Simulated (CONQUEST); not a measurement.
## Energy of YC$_{2}$ along an even scaling of the cell

System: YC$_{2}$ (I4/mmm, 6 atoms in the cell).
Method: Kohn-Sham DFT of a periodic cell, PBE, PseudoDojo NC PBE, no spin polarisation (CONQUEST 1.3).

The 7 runs differ only in the geometry, by an even scaling of the cell at fixed fractional positions. The structure derives from an entry of the Crystallography Open Database.

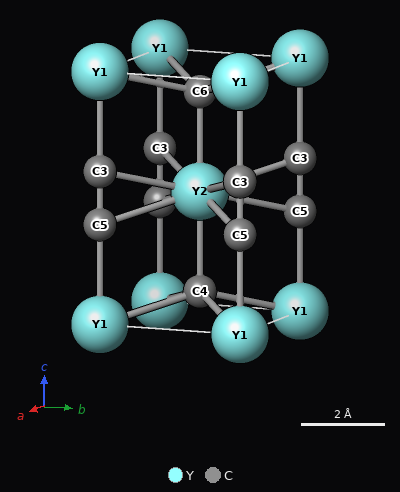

Figure 1. The structure of run 4 (ball-and-stick view of the cell of the calculation, seen slightly off an axis; atoms are numbered from 1 in the order of the input).

## Input of run 4
```
IO.Title YC2
IO.Coordinates coords.dat
IO.FractionalAtomicCoords T
IO.Iprint 2
IO.Iprint_init 1
General.NumberOfSpecies 2
General.PseudopotentialType hamann
AtomMove.TypeOfRun static
AtomMove.FullStress T
Grid.PointsAlongX 36
Grid.PointsAlongY 36
Grid.PointsAlongZ 60
DM.SolutionMethod diagon
Diag.MPMesh T
Diag.GammaCentred T
Diag.MPMeshX 7
Diag.MPMeshY 7
Diag.MPMeshZ 5
Diag.kT 0.00183747
minE.SCTolerance 1e-6
SC.MaxIters 100
IO.AtomChargeOutput T
%block ChemicalSpeciesLabel
1 88.910 Y
2 12.010 C
%endblock
```

Command:
```bash
OMP_NUM_THREADS=1 Conquest
```

Lattice vectors (Å) and fractional positions of run 4:
```
   3.677100    0.000000    0.000000
   0.000000    3.677100    0.000000
   0.000000    0.000000    6.188200
Y   0.000000  0.000000  0.000000
Y   0.500000  0.500000  0.500000
C   0.000000  0.000000  0.604900
C   0.500000  0.500000  0.104900
C   0.000000  0.000000  0.395100
C   0.500000  0.500000  0.895100
```

Run 2 has the same physical settings and fractional positions; its lattice vectors (Å) are:
```
   3.627403    0.000000    0.000000
   0.000000    3.627403    0.000000
   0.000000    0.000000    6.104565
```

## Results, with one run withheld

| run | volume per atom (Å³) | free energy per atom, from the lowest run given (meV) | pressure (GPa) |
| --- | --- | --- | --- |
| 1 | 13.108 | 42.26 | 13.31 |
| 2 | 13.387 | ? | ? |
| 3 | 13.666 | 9.36 | 5.99 |
| 4 | 13.945 | 1.86 | 2.58 |
| 5 | 14.224 | 0.00 | −0.31 |
| 6 | 14.503 | 2.82 | −2.95 |
| 7 | 14.782 | 9.98 | −5.29 |

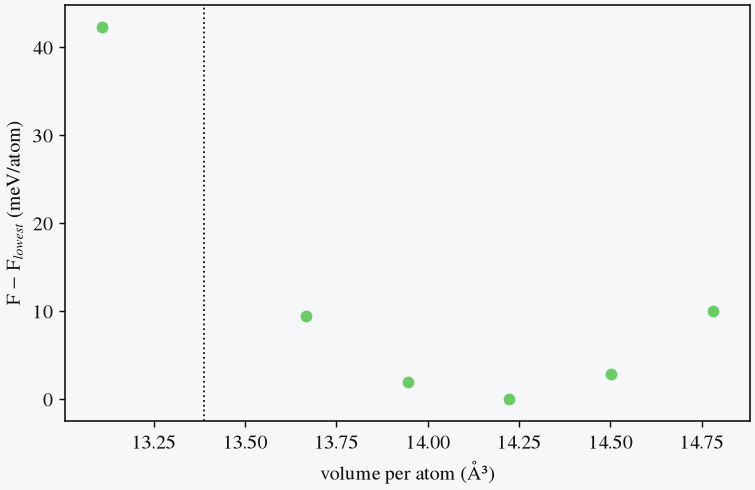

Figure 2. Free energy per atom of the runs given; the dotted line marks run 2.

Fit the runs given and predict run 2.

A cubic polynomial in V^(−2/3) (the Birch–Murnaghan form), fitted to the 6 runs given, misses them by at most 0.10 meV per atom. With x = V^(−2/3) − 0.17199 Å⁻², it reads F = 0.92463 + 1387.8 x + 4.8818e+05 x² + 58786 x³ (meV per atom). At run 2 it gives 22.52 meV per atom, and the run itself gives 22.61. The slope of the fit gives a pressure −dF/dV of 9.40 GPa there, and the run prints 9.34 GPa. The two needn't agree exactly: the fit is approximate, and the printed stress is taken on a finite basis. The fit has its minimum at 14.196 Å³ per atom, where V d²F/dV² gives 142 GPa. Cell shape and fractional positions are held, so this is the stiffness under even scaling; the relaxed bulk modulus wasn't computed.

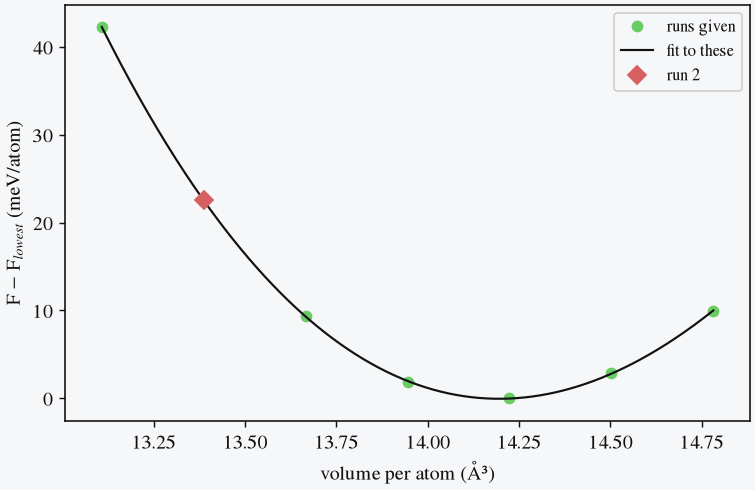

Figure 3. The fit and the withheld run.

## Some lines of the output (run 2)
```
[...]
          DFT Total Energy                 :      -105.664850308411118 Ha
          Free Energy (E-TS)               :      -105.685355937187978 Ha
          DFT Total Energy                 :      -105.683734019264449 Ha
          Free Energy (E-TS)               :      -105.684608442283178 Ha
          DFT Total Energy                 :      -105.683891777236283 Ha
          Free Energy (E-TS)               :      -105.684529362446682 Ha
          DFT Total Energy                 :      -105.684012785615607 Ha
          Free Energy (E-TS)               :      -105.684528183727934 Ha
          DFT Total Energy                 :      -105.684015932570787 Ha
          Free Energy (E-TS)               :      -105.684528104980870 Ha
          DFT Total Energy                 :      -105.684015887549123 Ha
      | Free Energy as E-TS      =      -105.684528104980870 Ha
      |* DFT total energy        =      -105.684015887549123 Ha
    force: Average pressure:      9.34043081 GPa
```

Notes: With a small basis of atomic orbitals these values can differ much from converged plane-wave results.

Time and hardware: 7 timed runs behind this (PBE equation of state) took 93 s to 1.7 min of wall time each (median 95 s), on one thread of Intel Xeon 6985P-C (Granite Rapids). The hosts were shared, so the times are rough.
